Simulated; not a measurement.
**BH₄ (quartet): one geometry, many settings**

Aim: run BH₄ (quartet) at one geometry under a spread of methods and options, and see what each costs and gives.

Computed with an electronic-structure code, Gaussian basis. Level: the settings change from run to run.

22 further runs of the same task are left out: 9 that didn't finish, 13 set aside as unsound or not needed.

**1. The geometry**

The geometry is a PBE0/def2-TZVP stationary point (not a proven minimum) of the parent state, kept for this charge and spin.

5 atoms, charge 0, spin multiplicity 4.

Atoms are counted from 1 here; the program's logs count them from 0.

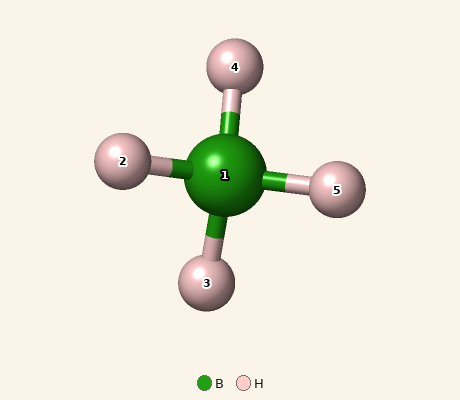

The structure; boron green, hydrogen pink; atoms are numbered from 1 in the order of the file.

**2. CASSCF(5,9)/cc-pVDZ**

Contents of in.yaml:

```yaml
crystal:
  periodic: [false, false, false]
  atoms:
    - {symbol: B, position_ang: [0.000000, 0.000000, 0.000000]}
    - {symbol: H, position_ang: [0.414685, 0.812495, 0.810653]}
    - {symbol: H, position_ang: [-0.424327, -0.807694, 0.810461]}
    - {symbol: H, position_ang: [-0.412812, 0.808646, -0.815443]}
    - {symbol: H, position_ang: [0.422454, -0.813448, -0.805671]}
basis:
  gaussian: {orbitals: cc-pVDZ}
magnetization: {spin_polarized: false, initial_magnetization: 3}
hamiltonian: {pseudopotentials: {relativity: none}}
correlation: {active_space: {window: {electrons: 5, orbitals: 9}, states: [{multiplicity: 4, weights: [0.5, 0.5]}]}}
output: {forces: true}
```

The run is started by

```
$ dft run in.yaml --threads 1 --pin off --events-out ev --progress --plain --max-ram 2393MiB
```

Standard output:

```text
Functional definition: HF
  name "HF"
  cite "Fock, Z. Phys. 61, 126 (1930) doi:10.1007/BF01340294"
  parent pbe
  exchange = exact_x
  correlation = 0
638 factors; integrals over basis functions are off by at most 1.8e-7 eV
mean field evaluation 1: about -722.2000 eV, gradient 1.1e1 eV
mean field evaluation 2: about -722.2005 eV, gradient 1.1e1 eV
mean field evaluation 4: about -723.2726 eV, gradient 1.4e0 eV
mean field evaluation 8: about -723.3378 eV, gradient 2.9e-3 eV
mean field evaluation 16: about -723.3378 eV, gradient 1.1e-2 eV
a density is far from that of the atoms, so the factors are made again for it
670 factors; integrals over basis functions are off by at most 1.7e-7 eV
mean field evaluation 32: about -723.3358 eV, gradient 2.3e-1 eV
mean field -723.33782555 eV, -26.5821747929 hartree, gradient 2.4e-6 eV, S^2 3.750000; 4 other end points of the search recorded, 0 dependent functions left out
reference -723.33782555 eV, -26.5821747929 hartree; 6, 3 occupied and 28, 31 virtual orbitals, 670 factors
state -723.72780797 eV, -26.5965063825 hartree
state -723.69051282 eV, -26.5951358111 hartree
the calculation of the forces begins
Total energy: -723.70916039 eV, -26.5958210968 hartree
Atom 0 at     0.000000     0.000000     0.000000 Å, force     0.095892    -0.000109     0.000571 eV/Å
Atom 1 at     0.414685     0.812495     0.810653 Å, force    -0.547965     2.354471     2.336741 eV/Å
Atom 2 at    -0.424327    -0.807694     0.810461 Å, force     0.473304    -2.171815     2.187015 eV/Å
Atom 3 at    -0.412812     0.808646    -0.815443 Å, force     0.504240     2.170703    -2.181198 eV/Å
Atom 4 at     0.422454    -0.813448    -0.805671 Å, force    -0.525471    -2.353250    -2.343129 eV/Å
Dipole moment:     0.006741    -0.000008     0.000040 e Å
```

It took 18 s on 1 thread of Intel Xeon Platinum 8259CL at 2.50GHz, shared host.

From the report: 1,134 determinants; active occupations (of the averaged states) 1.49, 1.48, 1.00, 0.98, 0.02, 0.01, 0.01, 0.00, 0.00.

**3. CCSD(T) on UHF/def2-SVPD**

Contents of in.yaml:

```yaml
crystal:
  periodic: [false, false, false]
  atoms:
    - {symbol: B, position_ang: [0.000000, 0.000000, 0.000000]}
    - {symbol: H, position_ang: [0.414685, 0.812495, 0.810653]}
    - {symbol: H, position_ang: [-0.424327, -0.807694, 0.810461]}
    - {symbol: H, position_ang: [-0.412812, 0.808646, -0.815443]}
    - {symbol: H, position_ang: [0.422454, -0.813448, -0.805671]}
basis:
  gaussian: {orbitals: def2-SVPD}
magnetization: {spin_polarized: true, initial_magnetization: 3}
hamiltonian: {pseudopotentials: {relativity: none}}
correlation: {method: ccsd_t, electrons: outside_noble_gas}
scf: {lower_state_search: off}
```

The command is unchanged.

Standard output:

```text
Functional definition: HF
  name "HF"
  cite "Fock, Z. Phys. 61, 126 (1930) doi:10.1007/BF01340294"
  parent pbe
  exchange = exact_x
  correlation = 0
these checks for a lower state are left out or cut short: stability, starts, cluster_reference, orbital_swaps, neighbouring_geometries, increment
515 factors; integrals over basis functions are off by at most 9.7e-4 eV
mean field evaluation 1: about -721.8688 eV, gradient 9.7e0 eV
mean field evaluation 2: about -721.8693 eV, gradient 9.7e0 eV
mean field evaluation 4: about -722.8661 eV, gradient 1.3e0 eV
mean field evaluation 8: about -722.9461 eV, gradient 1.5e-1 eV
mean field -722.94858313 eV, -26.5678703980 hartree, gradient 1.0e-5 eV, S^2 3.755154; 0 other end points of the search recorded, 0 dependent functions left out
1 core orbitals not correlated: weight in the atoms' cores, before any rotation towards them, 1.000 or more for the frozen orbitals, at most 0.000 for the correlated occupied ones
reference -722.94858313 eV, -26.5678703980 hartree; 5, 2 occupied and 46, 49 virtual orbitals, 515 factors
second order -2.71659392 eV of doubles, -0.00000000 eV of singles
cycle   1  -3.18676001 eV  change   -4.7e-1 eV  update   5.5e-2
cycle   2  -3.38115593 eV  change   -1.9e-1 eV  update   2.6e-2
cycle   3  -3.40541232 eV  change   -2.4e-2 eV  update   1.2e-2
cycle   4  -3.40648589 eV  change   -1.1e-3 eV  update   4.0e-3
cycle   5  -3.40719834 eV  change   -7.1e-4 eV  update   1.7e-3
cycle   6  -3.40724690 eV  change   -4.9e-5 eV  update   9.0e-4
cycle   7  -3.40751992 eV  change   -2.7e-4 eV  update   6.1e-4
cycle   8  -3.40745635 eV  change    6.4e-5 eV  update   3.6e-4
cycle   9  -3.40748448 eV  change   -2.8e-5 eV  update   1.6e-4
cycle  10  -3.40755496 eV  change   -7.0e-5 eV  update   5.3e-5
cycle  11  -3.40755560 eV  change   -6.4e-7 eV  update   1.8e-5
cycle  12  -3.40755341 eV  change    2.2e-6 eV  update   4.9e-6
perturbative correction -0.09653305 eV, -0.0035475242 hartree
Total energy: -726.45266959 eV, -26.6966432002 hartree
Checks for a lower state left out: stability, starts, cluster_reference, orbital_swaps, neighbouring_geometries, increment
```

Run time: 1.4 s. Hardware: 1 thread of Intel Xeon Platinum 8259CL at 2.50GHz, shared host.

From the report: ⟨S²⟩ of the determinant 3.755 (pure quartet: 3.75); correlation -3.5041 eV; T1 0.025; largest double amplitude 0.04.

**4. CASSCF(5,8)/cc-pVDZ**

Contents of in.yaml:

```yaml
crystal:
  periodic: [false, false, false]
  atoms:
    - {symbol: B, position_ang: [0.000000, 0.000000, 0.000000]}
    - {symbol: H, position_ang: [0.414685, 0.812495, 0.810653]}
    - {symbol: H, position_ang: [-0.424327, -0.807694, 0.810461]}
    - {symbol: H, position_ang: [-0.412812, 0.808646, -0.815443]}
    - {symbol: H, position_ang: [0.422454, -0.813448, -0.805671]}
basis:
  gaussian: {orbitals: cc-pVDZ}
magnetization: {spin_polarized: false, initial_magnetization: 3}
correlation: {active_space: {window: {electrons: 5, orbitals: 8}, states: [{multiplicity: 4, weights: [1, 0.5, 1]}], root: 2}}
```

Same command.

Standard output:

```text
Functional definition: HF
  name "HF"
  cite "Fock, Z. Phys. 61, 126 (1930) doi:10.1007/BF01340294"
  parent pbe
  exchange = exact_x
  correlation = 0
638 factors; integrals over basis functions are off by at most 1.8e-7 eV
mean field evaluation 1: about -722.2000 eV, gradient 1.1e1 eV
mean field evaluation 2: about -722.2005 eV, gradient 1.1e1 eV
mean field evaluation 4: about -723.2726 eV, gradient 1.4e0 eV
mean field evaluation 8: about -723.3378 eV, gradient 2.9e-3 eV
mean field evaluation 16: about -723.3378 eV, gradient 1.1e-2 eV
a density is far from that of the atoms, so the factors are made again for it
670 factors; integrals over basis functions are off by at most 1.7e-7 eV
mean field evaluation 32: about -723.3358 eV, gradient 2.3e-1 eV
mean field -723.33782555 eV, -26.5821747929 hartree, gradient 2.4e-6 eV, S^2 3.750000; 4 other end points of the search recorded, 0 dependent functions left out
reference -723.33782555 eV, -26.5821747929 hartree; 6, 3 occupied and 28, 31 virtual orbitals, 670 factors
state -723.86859319 eV, -26.6016801440 hartree
state -722.46681252 eV, -26.5501656545 hartree
state -721.08297094 eV, -26.4993104145 hartree
Total energy: -721.08297094 eV, -26.4993104145 hartree
```

Run time: 11 s. Hardware: 1 thread of Intel Xeon Platinum 8259CL at 2.50GHz, shared host.

From the report: 560 determinants; active occupations (of the averaged states) 1.76, 1.19, 1.02, 0.61, 0.39, 0.02, 0.01, 0.01.

**5. CCSDT(Q) on ROHF/cc-pVDZ**

in.yaml, as its differences from that of step 4:

```diff
@@ -11,2 +11,4 @@
 magnetization: {spin_polarized: false, initial_magnetization: 3}
-correlation: {active_space: {window: {electrons: 5, orbitals: 8}, states: [{multiplicity: 4, weights: [1, 0.5, 1]}], root: 2}}
+correlation: {method: ccsdt_q, electrons: valence}
+accuracy: high
+scf: {lower_state_search: off}
```

Launched as before.

Standard output:

```text
Functional definition: HF
  name "HF"
  cite "Fock, Z. Phys. 61, 126 (1930) doi:10.1007/BF01340294"
  parent pbe
  exchange = exact_x
  correlation = 0
these checks for a lower state are left out or cut short: stability, starts, cluster_reference, orbital_swaps, neighbouring_geometries, increment
752 factors; integrals over basis functions are off by at most 2.8e-9 eV
mean field evaluation 1: about -722.2000 eV, gradient 1.1e1 eV
mean field evaluation 2: about -722.2005 eV, gradient 1.1e1 eV
mean field evaluation 4: about -723.2726 eV, gradient 1.4e0 eV
mean field evaluation 8: about -723.3378 eV, gradient 2.9e-3 eV
mean field -723.33782557 eV, -26.5821747938 hartree, gradient 2.3e-8 eV, S^2 3.750000; 0 other end points of the search recorded, 0 dependent functions left out
1 core orbitals not correlated: weight in the atoms' cores, before any rotation towards them, 1.000 or more for the frozen orbitals, at most 0.000 for the correlated occupied ones
reference -723.33782557 eV, -26.5821747938 hartree; 5, 2 occupied and 28, 31 virtual orbitals, 752 factors
second order -2.58263727 eV of doubles, -0.04991297 eV of singles
cycle   1  -3.10427561 eV  change   -4.7e-1 eV  update   5.8e-2
cycle   2  -3.37748065 eV  change   -2.7e-1 eV  update   2.9e-2
cycle   3  -3.40964312 eV  change   -3.2e-2 eV  update   1.4e-2
cycle   4  -3.41794955 eV  change   -8.3e-3 eV  update   7.6e-3
cycle   5  -3.41774720 eV  change    2.0e-4 eV  update   3.9e-3
cycle   6  -3.41938099 eV  change   -1.6e-3 eV  update   1.9e-3
cycle   7  -3.42069586 eV  change   -1.3e-3 eV  update   7.3e-4
cycle   8  -3.42044359 eV  change    2.5e-4 eV  update   2.6e-4
cycle   9  -3.42037511 eV  change    6.8e-5 eV  update   1.1e-4
cycle  10  -3.42044819 eV  change   -7.3e-5 eV  update   4.3e-5
cycle  11  -3.42044309 eV  change    5.1e-6 eV  update   1.5e-5
cycle  12  -3.42043570 eV  change    7.4e-6 eV  update   6.0e-6
cycle  13  -3.42042971 eV  change    6.0e-6 eV  update   2.1e-6
cycle  14  -3.42043065 eV  change   -9.4e-7 eV  update   8.3e-7
cycle  15  -3.42043127 eV  change   -6.2e-7 eV  update   3.2e-7
cycle  16  -3.42043155 eV  change   -2.8e-7 eV  update   1.2e-7
cycle  17  -3.42043151 eV  change    3.8e-8 eV  update   4.9e-8
cycle  18  -3.42043147 eV  change    3.8e-8 eV  update   2.5e-8
cycle  19  -3.42043146 eV  change    8.4e-9 eV  update   2.1e-8
cycle  20  -3.42043145 eV  change    1.2e-8 eV  update   1.0e-8
cycle  21  -3.42043145 eV  change    6.5e-9 eV  update   4.8e-9
cycle  22  -3.42043145 eV  change    1.6e-9 eV  update   2.1e-9
cycle  23  -3.42043145 eV  change  -2.9e-10 eV  update  7.1e-10
perturbative correction -0.00270160 eV, -0.0000992819 hartree
Total energy: -726.76095862 eV, -26.7079726129 hartree
Checks for a lower state left out: stability, starts, cluster_reference, orbital_swaps, neighbouring_geometries, increment
```

Run time: 8 s. Hardware: 1 thread of Intel Xeon Platinum 8259CL at 2.50GHz, shared host.

From the report: correlation -3.4231 eV; T1 0.030; largest double amplitude 0.06.

**6. CCSDT(Q) on ROHF/cc-pVDZ**

in.yaml, as its differences from that of step 5:

```diff
@@ -11,4 +11,2 @@
 magnetization: {spin_polarized: false, initial_magnetization: 3}
-correlation: {method: ccsdt_q, electrons: valence}
-accuracy: high
-scf: {lower_state_search: off}
+correlation: {method: ccsdt_q, electrons: all}
```

The command is unchanged.

Standard output:

```text
Functional definition: HF
  name "HF"
  cite "Fock, Z. Phys. 61, 126 (1930) doi:10.1007/BF01340294"
  parent pbe
  exchange = exact_x
  correlation = 0
638 factors; integrals over basis functions are off by at most 1.8e-7 eV
mean field evaluation 1: about -722.2000 eV, gradient 1.1e1 eV
mean field evaluation 2: about -722.2005 eV, gradient 1.1e1 eV
mean field evaluation 4: about -723.2726 eV, gradient 1.4e0 eV
mean field evaluation 8: about -723.3378 eV, gradient 2.9e-3 eV
mean field evaluation 16: about -723.3352 eV, gradient 2.3e-1 eV
mean field evaluation 32: about -723.0601 eV, gradient 2.7e0 eV
mean field evaluation 64: about -720.2196 eV, gradient 2.5e-2 eV
mean field evaluation 96: about -721.0507 eV, gradient 5.3e0 eV
a density is far from that of the atoms, so the factors are made again for it
670 factors; integrals over basis functions are off by at most 1.7e-7 eV
mean field evaluation 128: about -723.1171 eV, gradient 3.5e0 eV
mean field evaluation 160: about -720.7563 eV, gradient 3.1e0 eV
mean field evaluation 192: about -723.3378 eV, gradient 2.3e-3 eV
mean field evaluation 224: about -720.2186 eV, gradient 3.6e-3 eV
mean field -723.33782555 eV, -26.5821747929 hartree, gradient 2.4e-6 eV, S^2 3.750000; 6 other end points of the search recorded, 0 dependent functions left out
determinant -723.33782555 eV, -26.5821747929 hartree, with singles and doubles -726.71397625 eV, -26.7062460428 hartree
determinant -720.21864718 eV, -26.4675471020 hartree, with singles and doubles -724.02123448 eV, -26.6072896078 hartree
reference -723.33782555 eV, -26.5821747929 hartree; 6, 3 occupied and 28, 31 virtual orbitals, 670 factors
second order -2.64042382 eV of doubles, -0.05042306 eV of singles
cycle   1  -3.16021755 eV  change   -4.7e-1 eV  update   5.8e-2
cycle   2  -3.43388329 eV  change   -2.7e-1 eV  update   2.9e-2
cycle   3  -3.46576518 eV  change   -3.2e-2 eV  update   1.4e-2
cycle   4  -3.47407587 eV  change   -8.3e-3 eV  update   7.7e-3
cycle   5  -3.47416787 eV  change   -9.2e-5 eV  update   3.9e-3
cycle   6  -3.47558544 eV  change   -1.4e-3 eV  update   1.9e-3
cycle   7  -3.47696823 eV  change   -1.4e-3 eV  update   7.4e-4
cycle   8  -3.47672759 eV  change    2.4e-4 eV  update   2.7e-4
cycle   9  -3.47664735 eV  change    8.0e-5 eV  update   1.1e-4
cycle  10  -3.47672537 eV  change   -7.8e-5 eV  update   4.3e-5
cycle  11  -3.47671959 eV  change    5.8e-6 eV  update   1.5e-5
cycle  12  -3.47671177 eV  change    7.8e-6 eV  update   6.2e-6
cycle  13  -3.47670556 eV  change    6.2e-6 eV  update   2.1e-6
cycle  14  -3.47670634 eV  change   -7.8e-7 eV  update   8.5e-7
cycle  15  -3.47670697 eV  change   -6.3e-7 eV  update   3.3e-7
perturbative correction -0.00276562 eV, -0.0001016347 hartree
Total energy: -726.81729814 eV, -26.7100430522 hartree
```

It took 12 s on 1 thread of Intel Xeon Platinum 8259CL at 2.50GHz, shared host.

From the report: correlation -3.4795 eV; T1 0.026; largest double amplitude 0.06.

**7. The runs in one table**

Where basis and cores are those of an earlier UCCSDT(Q)/cc-pVDZ run (-726.7615 eV), and the state is the same kind, the miss against it is given.

```csv
level,correlated,functions,energy (eV),from UCCSDT(Q) (meV),time
"CASSCF(5,9)/cc-pVDZ (mean of several states)",,34,-723.7092,,18 s
CCSD(T) on UHF/def2-SVPD,outside noble gas,52,-726.4527,,1.4 s
"CASSCF(5,8)/cc-pVDZ (excited root 2 of an average)",,34,-721.0830,,11 s
CCSDT(Q) on ROHF/cc-pVDZ,valence,34,-726.7610,0.5,8 s
CCSDT(Q) on ROHF/cc-pVDZ,all,34,-726.8173,,12 s
```

**8. Outcome**

```
quantity                                               value
    runs                                                   5
quickest                     CCSD(T) on UHF/def2-SVPD, 1.4 s
 slowest  CASSCF(5,9)/cc-pVDZ (mean of several states), 18 s
```

**Reading.** Total energies in different bases, with other cores or another treatment of relativity can't be set against each other. CASSCF(5,9)/cc-pVDZ (mean of several states) took 12 times as long as CCSD(T) on UHF/def2-SVPD; the jobs differ in more than the method.
